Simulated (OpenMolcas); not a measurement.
**r2SCANh/def2-TZVPPD (RICD fitting) run of SF4 (sulfur tetrafluoride)**

What is the vertical singlet–triplet gap of SF4 (sulfur tetrafluoride) at r2SCANh/def2-TZVPPD (RICD fitting)? 

Program for the calculation: OpenMolcas 26.06.

**The experiment to reproduce.**

From NIST CCCBDB, for the gas: dipole moment 0.63 D.

The runs below are set against these values where they give the same quantity.

## 1. Starting point

SF4 has 5 atoms, charge 0, and is taken as a singlet. SMILES: `FS(F)(F)F`. The coordinates come from a PBE0-D4/def2-TZVP relaxation.

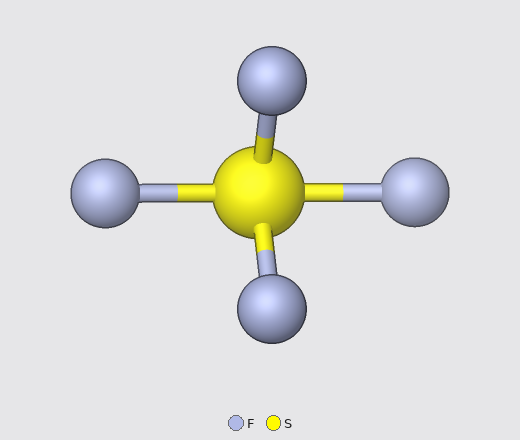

Viewed from a chosen angle; fluorine light blue, sulfur yellow.

## 2. A single-point energy at r2SCANh/def2-TZVPPD (RICD fitting)

input.xyz reads:

```xyz
5

F     -0.561200    -0.228000     1.172800
S      0.064000    -0.357400    -0.243000
F      1.536700    -0.462000     0.491400
F     -1.440100    -0.077300    -0.858200
F      0.400600     1.124600    -0.563100
```

job.inp reads:

```
* F4S Kohn-Sham DFT

&GATEWAY
 BASLIB=$CurrDir
 COORD=input.xyz
 BASIS=def2-TZVPPD
 GROUP=NoSym
 RICD

&SEWARD

&SCF
 KSDFT=HYB_MGGA_XC_R2SCANH
 PRORBITALS=1 1
```

The basis set def2-TZVPPD is read from a file made from the Basis Set Exchange's data (not shown).

Run with:

```console
$ export MOLCAS_MEM=1860
$ pymolcas job.inp > job.log
```

The program printed:

```text
--- Start Module: gateway ---
[...]
--- Stop Module: gateway /rc=_RC_ALL_IS_WELL_ ---
--- Start Module: seward ---
[...]
      Basis functions          211
--- Stop Module: seward /rc=_RC_ALL_IS_WELL_ ---
[...]
--- Start Module: scf ---
[...]
       Convergence after  13 Iterations
[...]
::    Total KS-DFT energy                            -797.5087008385
[...]
      Total spin, S                                     0.0000000000
[...]
      Total electronic charge=   52.000000
      Total            charge=   -0.000000
[...]
      Dipole Moment (debye):
      Origin of the operator (angstrom)=    0.0077   -0.0430   -0.0292
                   X=  8.0589E-02               Y= -4.4858E-01               Z= -3.0474E-01           Total=  5.4826E-01
      Quadrupole Moment (debye*angstrom):
[...]
--- Stop Module: scf /rc=_RC_ALL_IS_WELL_ ---
[...]
```

Wall time 48 s (1 thread of Arm Neoverse V2, shared host); peak memory 0.27 GiB.

## 3. The triplet, same level

input.xyz is that of step 2.

job.input reads:

```
&GATEWAY
  BasLib
  $CurrDir
  Coord
  input.xyz
  Basis
  def2-TZVPPD
  Group
  NoSym
  RICD

&SEWARD

&SCF
  UHF
  Spin
  3
  KSDFT
  HYB_MGGA_XC_R2SCANH
  PrOrbitals
  1 1
```

The basis set def2-TZVPPD is read from a file made from the Basis Set Exchange's data (not shown).

Run with:

```console
$ export MOLCAS_MEM=1860
$ pymolcas job.input > job.log
```

The program printed:

```text
--- Start Module: gateway ---
[...]
--- Stop Module: gateway /rc=_RC_ALL_IS_WELL_ ---
--- Start Module: seward ---
[...]
      Basis functions          211
--- Stop Module: seward /rc=_RC_ALL_IS_WELL_ ---
[...]
--- Start Module: scf ---
[...]
       Convergence after  17 Iterations
[...]
::    Total KS-DFT energy                            -797.3420509576
[...]
      Total spin, S                                     1.0026432467
[...]
      Total electronic charge=   52.000000
      Total            charge=   -0.000000
[...]
      Dipole Moment (debye):
      Origin of the operator (angstrom)=    0.0077   -0.0430   -0.0292
                   X=  1.0446E-01               Y= -5.8262E-01               Z= -3.9595E-01           Total=  7.1213E-01
      Quadrupole Moment (debye*angstrom):
[...]
--- Stop Module: scf /rc=_RC_ALL_IS_WELL_ ---
[...]
```

Wall time 1.9 min (1 thread of Arm Neoverse V2, shared host); peak memory 0.28 GiB.

## 4. Summary of results

Level: r2SCANh/def2-TZVPPD (RICD fitting).

```
                                        quantity          value
                           singlet: total energy  -797.50870 Eh
                          singlet: dipole moment         0.55 D
                            singlet: HOMO energy       -9.23 eV
                            singlet: LUMO energy       -2.54 eV
                          singlet: HOMO–LUMO gap        6.69 eV
                           triplet: total energy  -797.34205 Eh
                          triplet: dipole moment         0.71 D
     triplet: HOMO energy (highest over α and β)       -4.76 eV
                                   triplet: ⟨S²⟩          2.008
vertical energy of the triplet above the singlet       4.535 eV
```

In words: This program's gradients are faulty for this kind of reference, so any forces in the log (triplet) can't be trusted; the energy can. At this shape the triplet lies 4.53 eV (105 kcal/mol) above the singlet. Mulliken charges (singlet) run from -0.28 on F4 to +0.81 on S2; in a basis this large or diffuse they mean little. At r2SCANh/def2-TZVPPD: The measured dipole moment is 0.63 D (NIST CCCBDB); the computed value is 0.08 D (13 %) too low. Mulliken charges (triplet) run from -0.18 on F3 to +0.63 on S2; in a basis this large or diffuse they mean little.
